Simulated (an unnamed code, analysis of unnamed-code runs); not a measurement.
## V_F under the (100) surface of ZnF2: energy against depth

Question: does neutral V_F prefer the (100) surface of ZnF2 or the inside, and by how much? The same defect is put at one site in each of several layers from the top towards the middle of one slab. Model: a cell of 72 host atoms with 1 F taken out.

Calculated with the unnamed code; plane-wave PAW DFT, PBEsol; a slab with vacuum, neutral defects.

**1. The structure**

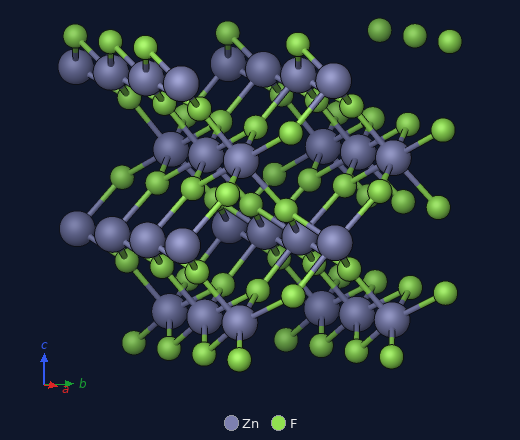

The cell as given, from the side, with the c axis up (zinc blue, fluorine green). Bonds to atoms that aren't drawn are left out. Some periodic images of atoms are drawn too.

The cell holds 71 atoms: 24 Zn and 47 F. Its edges and angles: a = 9.399 Å, b = 9.406 Å, c = 22.000 Å, α = 90.0°, β = 90.0°, γ = 90.0°. It derives from ZnF2 (space group P4_2/mnm), repeated 3×2×1. Vacuum lies along c. Nearest the centre at fractional (0.501, 0.428, 0.707): Zn39 at 1.93 Å, Zn16 at 1.94 Å, F47 at 2.48 Å, F33 at 3.04 Å, F9 at 3.04 Å, F10 at 3.13 Å, F57 at 3.13 Å, F35 at 3.55 Å.

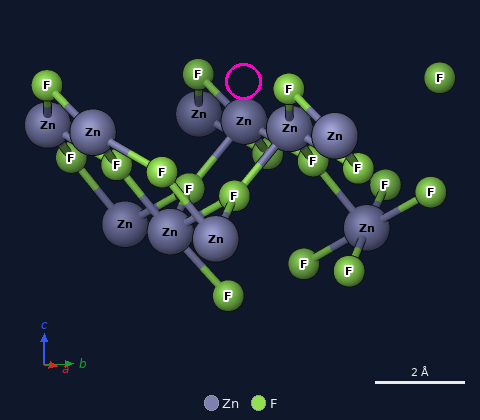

The atoms within 5 Å of the centre. A ring marks the centre wherever it is empty. Bonds to atoms that aren't drawn are left out.

Structure file:

```xyz
71
Lattice="0.0000 9.3987 0.0000 -9.4059 0.0000 0.0000 0.0000 0.0000 22.0000" Properties=species:S:1:pos:R:3
Zn   -2.2395    1.5702    7.4482
Zn    0.0707    3.1373    9.8269
Zn   -2.2810    1.5719   12.1877
Zn    0.1121    3.1342   14.5648
F    -3.3462    3.1372    8.2903
F    -3.6681    1.5714   10.7094
F    -1.6772    3.1365    6.4605
F    -0.9216    1.5707    8.9540
F    -3.2728    3.1387   13.0609
F    -4.0333    1.5743   15.5557
F    -1.3167    3.1378   11.3051
F    -0.9950    1.5712   13.7235
Zn   -6.9431    1.5722    7.4485
Zn   -4.6318    3.1380    9.8262
Zn   -6.9831    1.5708   12.1864
Zn   -4.5922    3.1401   14.5657
F    -8.0492    3.1375    8.2911
F    -8.3709    1.5710   10.7088
F    -6.3825    3.1387    6.4593
F    -5.6242    1.5716    8.9535
F    -7.9756    3.1369   13.0592
F    -8.7310    1.5669   15.5524
F    -6.0189    3.1378   11.3044
F    -5.6970    1.5713   13.7215
Zn   -2.2395    4.7031    7.4484
Zn    0.0708    6.2702    9.8269
Zn   -2.2807    4.7048   12.1874
Zn    0.1129    6.2671   14.5653
F    -3.3459    6.2701    8.2907
F    -3.6675    4.7044   10.7087
F    -1.6783    6.2693    6.4597
F    -0.9215    4.7037    8.9542
F    -3.2726    6.2713   13.0610
F    -1.3167    6.2711   11.3050
F    -0.9936    4.7042   13.7221
Zn   -6.9431    4.7050    7.4481
Zn   -4.6317    6.2708    9.8264
Zn   -6.9831    4.7037   12.1867
Zn   -4.5915    6.2730   14.5661
F    -8.0492    6.2704    8.2911
F    -8.3709    4.7038   10.7090
F    -6.3830    6.2717    6.4589
F    -5.6241    4.7044    8.9531
F    -7.9753    6.2699   13.0594
F    -8.7330    4.6996   15.5539
F    -6.0189    6.2703   11.3044
F    -5.6981    4.7045   13.7233
Zn   -2.2396    7.8360    7.4480
Zn    0.0707    9.4031    9.8269
Zn   -2.2807    7.8376   12.1878
Zn    0.1125    9.4000   14.5646
F    -3.3458    9.4032    8.2909
F    -3.6679    7.8373   10.7094
F    -1.6794    9.4023    6.4590
F    -0.9217    7.8367    8.9538
F    -3.2725    9.4042   13.0614
F    -4.0321    7.8399   15.5557
F    -1.3164    9.4038   11.3056
F    -0.9947    7.8368   13.7239
Zn   -6.9430    7.8378    7.4483
Zn   -4.6318    9.4036    9.8262
Zn   -6.9830    7.8366   12.1866
Zn   -4.5918    9.4058   14.5663
F    -8.0496    9.4031    8.2907
F    -8.3711    7.8367   10.7089
F    -6.3813    9.4047    6.4604
F    -5.6239    7.8370    8.9531
F    -7.9756    9.4027   13.0589
F    -8.7297    7.8330   15.5521
F    -6.0195    9.4031   11.3036
F    -5.6969    7.8372   13.7221
```

The cell's shortest repeat is 9.4 Å.

**2. The clean slab**

The slab is cut stoichiometric, symmetric and without a dipole, at the in-plane lattice of the database's bulk structure, and all its atoms relax. Miller indices refer to pymatgen's conventional standard cell, whose axes can be ordered otherwise than in the space-group symbol.

File slab/input.yaml:

```yaml
crystal:
  lattice:
    - [0.0, 3.13289, 0.0]
    - [-4.702944, 0.0, 0.0]
    - [0.0, 0.0, 22.0]
  atoms:
    - { symbol: Zn, position: [0.5, 0.5, 0.3396724] }
    - { symbol: Zn, position: [1.0, 0.0, 0.4465575] }
    - { symbol: Zn, position: [0.5, 0.5, 0.5534425] }
    - { symbol: Zn, position: [1.0, 0.0, 0.6603276] }
    - { symbol: F, position: [1.0, 0.6968616, 0.3817555] }
    - { symbol: F, position: [0.5, 0.8031384, 0.4886406] }
    - { symbol: F, position: [1.0, 0.3031384, 0.2975892] }
    - { symbol: F, position: [0.5, 0.1968616, 0.4044743] }
    - { symbol: F, position: [1.0, 0.6968616, 0.5955257] }
    - { symbol: F, position: [0.5, 0.8031384, 0.7024108] }
    - { symbol: F, position: [1.0, 0.3031384, 0.5113594] }
    - { symbol: F, position: [0.5, 0.1968616, 0.6182445] }
basis:
  ecutwfc: 420
  xc_grid: 2
hamiltonian:
  xc: pbesol
  pseudopotentials: { kind: paw, paw: { folder: soft_1 }, xc_functional: pbe }
kpoints:
  mp_grid: { grid: [3, 2, 1] }
scf:
  occupations: { method: fermi_dirac, width: 0.01 }
  max_iter: 80
relax:
  f_tol: 0.01
  max_steps: 100
  random_displacement: { amplitude: 0.03, seed: 1741 }
output:
  forces: true
  eigenvalues: true
```

Run with:

```
> dft run input.yaml --threads 32 --pin off --max-ram 84787MiB --backend cuda --events-out ev --progress --plain --runs-dir out --max-vram 78GiB
```

Numbers of over 12 decimals in the logs are rounded to 6 here.

The program printed:

```text
[...]
Engine: dft, aarch64-unknown-linux-gnu
[...]
Pseudopotential: Zn, paw, valence charge 12, recommended cutoff 420 eV (normal), soft_1/Zn.paw
Pseudopotential: F, paw, valence charge 7, recommended cutoff 420 eV (normal), soft_1/F.paw
Functional definition: PBEsol
[...]
Crystal: 12 atoms, lattice volume = 324.144 Å³
Basis set: ecut = 420 eV, 6333 PW (Γ), exchange–correlation on 48×64×300 points (8 copies of the dense FFT grid, shifted against one another)
Bands: 64, of which v1, the nominal top of the filled ones, is band 52 counted from 1 (51 counted from 0)
[...]
k-points: 4 of 6 (time reversal used)
[...]
Functional: x = pbesol(κ = 0.804, μ = 0.123457), c = pbesol(β = 0.046)
SCF iter   1: F=—  HF=-19536.234544 eV  |F-HF|=—  |Δ(HF+E_count)|=         —  Δρ=7.26e-2  dr2=1.67e1  ethr=3.10e-3  ⟨swp⟩=7.8  Hψ=1137  notcnv=0  defer=1
[...]
SCF iter   2: F=—  HF=-19531.218437 eV  |F-HF|=—  |Δ(HF+E_count)|=   2.85e-2  Δρ=3.47e-3  dr2=2.82e-2  ethr=1.03e-4  ⟨swp⟩=2.2  Hψ=308  notcnv=0  defer=32
[...]
SCF iter   6: F=-19531.210300 eV  HF=-19531.210300 eV  |F-HF|=2.78e-7  |Δ(HF+E_count)|=   5.89e-6  Δρ=3.34e-5  dr2=2.40e-6  ethr=3.46e-8  ⟨swp⟩=14.2  Hψ=1307  notcnv=0
SCF 2 converged in 6 iterations: F = -19531.210300 eV  dr2 = 2.40e-6
[...]
SCF 6 converged in 2 iterations: F = -19531.387812 eV  dr2 = 2.40e-8
relax step   6: F+E_penalty+E_count = -19531.38781198 eV  Δ(F+E_penalty+E_count) = -4.199e-8 eV  max|allowed force component| = 6.815e-3 eV/Å  Δτ_max = 0.0000 Å  (2 SCF iters, accepted)
SCF converged after 2 iterations
[...]
--- Forces (eV/Å), atoms counted from 1 ---
[...]
--- Band table (eV) ---
[...]
--- Relaxed structure (6 steps of the walk, 6 accepted, 0 SCFs on fresh bases) ---
[...]
```

Run time: 2.3 s. Hardware: 1 × NVIDIA GB200 with 32 threads of Arm Neoverse V2, shared host; peak memory 1.2 GiB.

Step by step:

```tsv
step	energy less that of the first step (eV)	largest force component (eV/Å)
1	0.0000	1.3691
2	-0.2787	0.9355
3	-0.4373	0.4182
4	-0.4543	0.1069
5	-0.4562	0.0068
6	-0.4562	0.0068
```

The atoms that moved most (Å, from the sites as typed, ahead of the random displacement, the mean shift of all atoms taken out):

```tsv
atom	dx	dy	dz	length
F10	-0.255	-0.003	0.102	0.275
F7	-0.255	-0.003	-0.102	0.274
F12	-0.058	0.001	0.109	0.123
F5	-0.057	0.002	-0.108	0.122
Zn1	0.117	-0.002	-0.035	0.122
Zn4	0.116	-0.002	0.035	0.121
F6	0.106	0.001	-0.040	0.113
F11	0.106	0.001	0.040	0.113
```

With the common shift taken out, atoms move by up to 0.27 Å from the bulk-cut sites, and by up to 0.11 Å along the normal.

On a dense mesh the slab's energy differs by 3 meV an atom, so the sampling is kept; the layers are compared at one sampling, where most of this error should cancel, which was not tested.

**3. Does the supercell reconstruct?**

The clean supercell is relaxed from displaced atoms, since a reconstruction that only the larger cell allows would otherwise be counted to the defect.

File pristine.relax/input.yaml:

```yaml
crystal:
  lattice:
    - [0.0, 9.39867, 0.0]
    - [-9.405888, 0.0, 0.0]
    - [0.0, 0.0, 22.0]
  atoms:
    - { symbol: Zn, position: [0.16697149, 0.2380452, 0.33840422] }
    - { symbol: Zn, position: [0.3339457, -0.00753262, 0.44664929] }
    - { symbol: Zn, position: [0.16727448, 0.24251034, 0.55397793] }
    - { symbol: Zn, position: [0.33361501, -0.01187271, 0.66221252] }
[... 62 atom lines left out ...]
    - { symbol: F, position: [1.00021656, 0.67910317, 0.29327387] }
    - { symbol: F, position: [0.83392169, 0.59722322, 0.40658264] }
    - { symbol: F, position: [1.00059411, 0.84733131, 0.59402295] }
    - { symbol: F, position: [0.83353886, 0.92917024, 0.70733917] }
    - { symbol: F, position: [1.00061054, 0.64073445, 0.51348592] }
    - { symbol: F, position: [0.83396456, 0.6050221, 0.62349045] }
basis:
  ecutwfc: 420
  xc_grid: 2
hamiltonian:
  xc: pbesol
  pseudopotentials: { kind: paw, paw: { folder: soft_1 }, xc_functional: pbe }
kpoints:
  mp_grid: { grid: [1, 1, 1] }
scf:
  occupations: { method: fermi_dirac, width: 0.01 }
  max_iter: 80
output:
  forces: true
relax:
  f_tol: 0.015
  max_steps: 80
  random_displacement: { amplitude: 0.05, seed: 1750 }
```

The program printed:

```text
[...]
Crystal: 72 atoms, lattice volume = 1944.862 Å³
Basis set: ecut = 420 eV, 37993 PW (Γ), exchange–correlation on 128×128×300 points (8 copies of the dense FFT grid, shifted against one another)
Bands: 384, of which v1, the nominal top of the filled ones, is band 312 counted from 1 (311 counted from 0)
[...]
k-points: 1
[...]
relax step   1: F+E_penalty+E_count = -117187.62369875 eV  Δ(F+E_penalty+E_count) = +0.000e0 eV  max|allowed force component| = 1.154e0 eV/Å  Δτ_max = 0.0000 Å  (10 SCF iters, dr2 threshold 5.63e-6 eV [...]
[...]
SCF iter   2: F=—  HF=-117188.028123 eV  |F-HF|=—  |Δ(HF+E_count)|=   2.81e-2  Δρ=1.29e-3  dr2=2.63e-2  ethr=1.69e-5  ⟨swp⟩=3.0  Hψ=437  notcnv=0  defer=67
[...]
SCF iter   6: F=-117188.021123 eV  HF=-117188.021121 eV  |F-HF|=1.58e-6  |Δ(HF+E_count)|=   2.13e-5  Δρ=1.68e-5  dr2=3.08e-6  ethr=1.33e-8  ⟨swp⟩=4.0  Hψ=1269  notcnv=0
SCF 2 converged in 6 iterations: F = -117188.021123 eV  dr2 = 3.08e-6
[...]
SCF 5 converged in 7 iterations: F = -117188.327836 eV  dr2 = 1.40e-8
relax step   5: F+E_penalty+E_count = -117188.32783597 eV  Δ(F+E_penalty+E_count) = -1.373e-3 eV  max|allowed force component| = 4.940e-3 eV/Å  Δτ_max = 0.0200 Å  (7 SCF iters, accepted)
SCF converged after 7 iterations
[...]
```

The job ended after 3.1 s (1 × NVIDIA GB200 with 32 threads; peak memory 1.3 GiB; 11 s of CPU time).

Atoms end at most 0.01 Å from the small cell's positions, so the small cell's structure is at least a local minimum.

**4. The defect, layer by layer**

Each layer's defect is relaxed from random displacements. Layer 1 is shown in full.

File layer1_M1.relax/input.yaml:

```yaml
crystal:
  lattice:
    - [0.0, 9.39867, 0.0]
    - [-9.405888, 0.0, 0.0]
    - [0.0, 0.0, 22.0]
  atoms:
    - { symbol: Zn, position: [0.16706228, 0.23809514, 0.33855457] }
    - { symbol: Zn, position: [0.33380265, -0.00751548, 0.44667878] }
    - { symbol: Zn, position: [0.16724568, 0.24251122, 0.55398569] }
    - { symbol: Zn, position: [0.33347539, -0.01192111, 0.66203692] }
    - { symbol: F, position: [0.33379174, 0.35575716, 0.37683364] }
    - { symbol: F, position: [0.1671971, 0.38997671, 0.48679123] }
    - { symbol: F, position: [0.33371578, 0.17831736, 0.29365884] }
    - { symbol: F, position: [0.1671207, 0.0979806, 0.40699805] }
    - { symbol: F, position: [0.33394666, 0.34795351, 0.59367951] }
    - { symbol: F, position: [0.16750425, 0.42880483, 0.70707618] }
    - { symbol: F, position: [0.33385882, 0.13998256, 0.51386672] }
    - { symbol: F, position: [0.16717026, 0.10578077, 0.62379377] }
    - { symbol: Zn, position: [0.16727668, 0.73816766, 0.33856723] }
    - { symbol: Zn, position: [0.33387403, 0.49243806, 0.44664771] }
    - { symbol: Zn, position: [0.1671298, 0.74241485, 0.55392569] }
    - { symbol: Zn, position: [0.33410148, 0.48822152, 0.66207886] }
    - { symbol: F, position: [0.33382539, 0.85576416, 0.3768666] }
    - { symbol: F, position: [0.16714957, 0.8899646, 0.48676431] }
    - { symbol: F, position: [0.33395102, 0.67856697, 0.29360321] }
    - { symbol: F, position: [0.16721054, 0.59794727, 0.4069791] }
    - { symbol: F, position: [0.33376188, 0.84793676, 0.59360142] }
    - { symbol: F, position: [0.16671325, 0.9282509, 0.70692888] }
    - { symbol: F, position: [0.33385389, 0.63990824, 0.51383608] }
    - { symbol: F, position: [0.16718772, 0.60567946, 0.62370349] }
    - { symbol: Zn, position: [0.50039864, 0.23809055, 0.33856381] }
    - { symbol: Zn, position: [0.66714102, -0.00752305, 0.44667578] }
    - { symbol: Zn, position: [0.50057718, 0.24247887, 0.55397252] }
    - { symbol: Zn, position: [0.66680771, -0.01200025, 0.66205745] }
    - { symbol: F, position: [0.66713141, 0.35571894, 0.37685002] }
    - { symbol: F, position: [0.50053363, 0.38991852, 0.48676133] }
    - { symbol: F, position: [0.66703969, 0.17843115, 0.29362254] }
    - { symbol: F, position: [0.50046259, 0.09797175, 0.40700767] }
    - { symbol: F, position: [0.66725872, 0.34793099, 0.59368008] }
    - { symbol: F, position: [0.66722837, 0.13998582, 0.51386157] }
    - { symbol: F, position: [0.50051356, 0.10563584, 0.62373351] }
    - { symbol: Zn, position: [0.50059776, 0.73816388, 0.33854789] }
    - { symbol: Zn, position: [0.6672045, 0.49242751, 0.44665363] }
    - { symbol: Zn, position: [0.50046169, 0.7424206, 0.55394214] }
    - { symbol: Zn, position: [0.6674363, 0.48815145, 0.66209731] }
    - { symbol: F, position: [0.66715532, 0.8557591, 0.37686874] }
    - { symbol: F, position: [0.50047868, 0.88995854, 0.48677141] }
    - { symbol: F, position: [0.66729773, 0.67861362, 0.29358849] }
    - { symbol: F, position: [0.5005377, 0.59793708, 0.40695854] }
    - { symbol: F, position: [0.66710993, 0.84790407, 0.59360773] }
    - { symbol: F, position: [0.50003172, 0.92846196, 0.70699682] }
    - { symbol: F, position: [0.66714711, 0.63990955, 0.51383778] }
    - { symbol: F, position: [0.50054752, 0.60579773, 0.62378735] }
    - { symbol: Zn, position: [0.83373165, 0.23810518, 0.33854319] }
    - { symbol: Zn, position: [1.0004666, -0.00751333, 0.44667609] }
    - { symbol: Zn, position: [0.83390833, 0.2424755, 0.55398958] }
    - { symbol: Zn, position: [1.00014335, -0.01195927, 0.66202804] }
    - { symbol: F, position: [1.00047984, 0.35571549, 0.37686126] }
    - { symbol: F, position: [0.83387294, 0.38995943, 0.48678945] }
    - { symbol: F, position: [1.00038096, 0.17854881, 0.29359266] }
    - { symbol: F, position: [0.83381022, 0.09799016, 0.40699137] }
    - { symbol: F, position: [1.00058889, 0.34792233, 0.59370159] }
    - { symbol: F, position: [0.8341507, 0.42867912, 0.70707577] }
    - { symbol: F, position: [1.00054545, 0.13994997, 0.51389062] }
    - { symbol: F, position: [0.83382396, 0.1057543, 0.62381369] }
    - { symbol: Zn, position: [0.83392681, 0.73815674, 0.33855843] }
    - { symbol: Zn, position: [1.00052857, 0.49243866, 0.4466454] }
    - { symbol: Zn, position: [0.83380053, 0.74240802, 0.55393676] }
    - { symbol: Zn, position: [1.00075523, 0.48818536, 0.66210246] }
    - { symbol: F, position: [1.00047619, 0.85580905, 0.37684831] }
    - { symbol: F, position: [0.83380758, 0.88997999, 0.48676867] }
    - { symbol: F, position: [1.00064006, 0.6784343, 0.29365553] }
    - { symbol: F, position: [0.83384003, 0.59791255, 0.40695979] }
    - { symbol: F, position: [1.00042689, 0.84793398, 0.59358469] }
    - { symbol: F, position: [0.83341111, 0.92811306, 0.7069154] }
    - { symbol: F, position: [1.00047621, 0.6399689, 0.51380116] }
    - { symbol: F, position: [0.83386524, 0.60567024, 0.62373302] }
basis:
  ecutwfc: 420
  xc_grid: 2
hamiltonian:
  xc: pbesol
  pseudopotentials: { kind: paw, paw: { folder: soft_1 }, xc_functional: pbe }
kpoints:
  mp_grid: { grid: [1, 1, 1] }
magnetization:
  spin_polarized: true
  initial_magnetization: 1
  spin_locking: { lock_magnetization: hard }
scf:
  occupations: { method: fermi_dirac, width: 0.01 }
  max_iter: 100
output:
  forces: true
relax:
  f_tol: 0.03
  max_steps: 90
  random_displacement: { amplitude: 0.05, seed: 1742 }
```

The program printed:

```text
[... repeated set-up lines and file paths are left out, and long positions are rounded to six places ...]
[...]
Crystal: 71 atoms, lattice volume = 1944.862 Å³
Basis set: ecut = 420 eV, 37993 PW (Γ), exchange–correlation on 128×128×300 points (8 copies of the dense FFT grid, shifted against one another)
Bands: 380, of which v1, the nominal top of the filled ones, is band 309 counted from 1 (308 counted from 0)
[...]
k-points: 1
[...]
SCF 1 converged in 9 iterations: F = -116385.361967 eV  dr2 = 5.65e-6
[...]
relax step   1: F+E_penalty+E_count = -116385.36196699 eV  Δ(F+E_penalty+E_count) = +0.000e0 eV  max|allowed force component| = 8.702e-1 eV/Å  Δτ_max = 0.0000 Å  (9 SCF iters, dr2 threshold 2.25e-5 eV [...]
[...]
relax step   9: F+E_penalty+E_count = -116386.26300810 eV  Δ(F+E_penalty+E_count) = -1.806e-6 eV  max|allowed force component| = 2.985e-2 eV/Å  Δτ_max = 0.0000 Å  (4 SCF iters, accepted)
[...]
relax step  10: F+E_penalty+E_count = -116386.26397708 eV  Δ(F+E_penalty+E_count) = -9.690e-4 eV  max|allowed force component| = 1.518e-2 eV/Å  Δτ_max = 0.0323 Å  (7 SCF iters, accepted)
[...]
```

The job ended after 7.2 s (1 × NVIDIA GB200 with 32 threads; peak memory 1.4 GiB; 31 s of CPU time).

Step by step:

```tsv
step	energy less that of the first step (eV)	largest force component (eV/Å)
1	0.0000	0.8702
2	-0.3808	0.5886
3	-0.7680	0.1888
4	-0.8241	0.4812
5	-0.8792	0.0678
6	-0.8888	0.0831
7	-0.8989	0.0819
8	-0.9010	0.0298
9	-0.9010	0.0299
10	-0.9020	0.0152
```

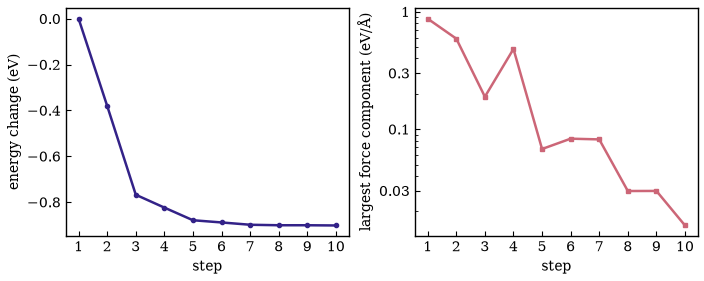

Energy and largest force along the relaxation.

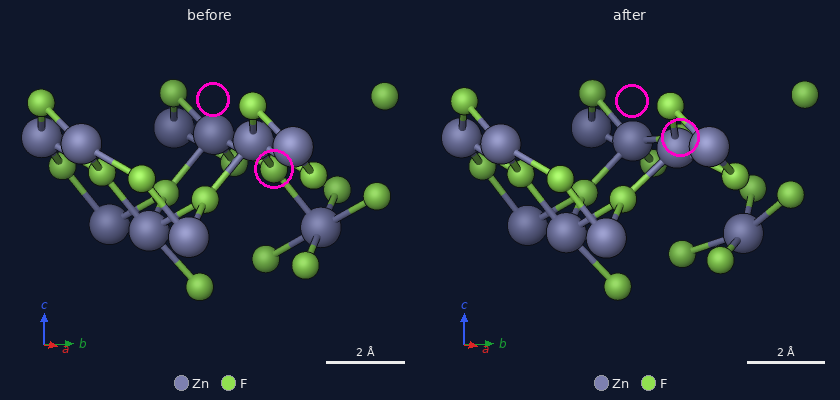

Before and after: the atoms that start within 5 Å of the centre. F47, which moves most, is ringed if it is among them. A ring with no atom in it marks the empty centre. Bonds to atoms that aren't drawn are left out.

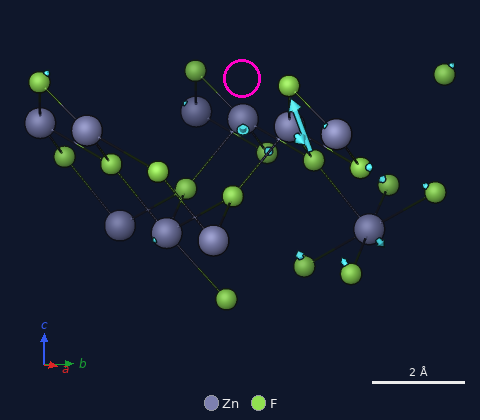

Displacements in the relaxation from the typed sites near the centre, exaggerated, the mean shift taken out; the longest in the cell stands for 0.92 Å. A ring marks the centre wherever it is empty. Bonds to atoms that aren't drawn are left out.

The atoms that moved most (Å, from the sites as typed, ahead of the random displacement, the mean shift of all atoms taken out):

```tsv
atom	dx	dy	dz	length
F47	0.335	0.000	0.858	0.922
Zn16	-0.070	-0.195	-0.152	0.257
Zn39	-0.069	0.192	-0.153	0.255
Zn38	-0.122	0.001	-0.141	0.187
F23	0.073	0.042	0.142	0.165
F46	0.073	-0.041	0.142	0.165
Zn2	-0.061	-0.013	-0.125	0.140
Zn26	-0.061	0.013	-0.125	0.139
```

The atoms nearest to the centre after the run:

```tsv
atom	distance (Å)
F47	1.653
Zn16	2.190
Zn39	2.193
F9	3.011
F33	3.013
F10	3.105
F57	3.109
F35	3.581
```

(Part 1 of 2 ends here.)

[Logs are printed without paths, hosts, clocks, repeated set-up lines and the standing remarks that a program may print on its own settings, such as how far it seeks lower states.]

[Hosts, paths, dates, database ids (printed as entryN), source tags and the programs' standing remarks are cut or masked in the printed files.]

[Maps of the electrostatic potential energy from the unnamed code leave out the sawtooth potential of an applied field or a dipole correction, so their vacuum need not be flat.]
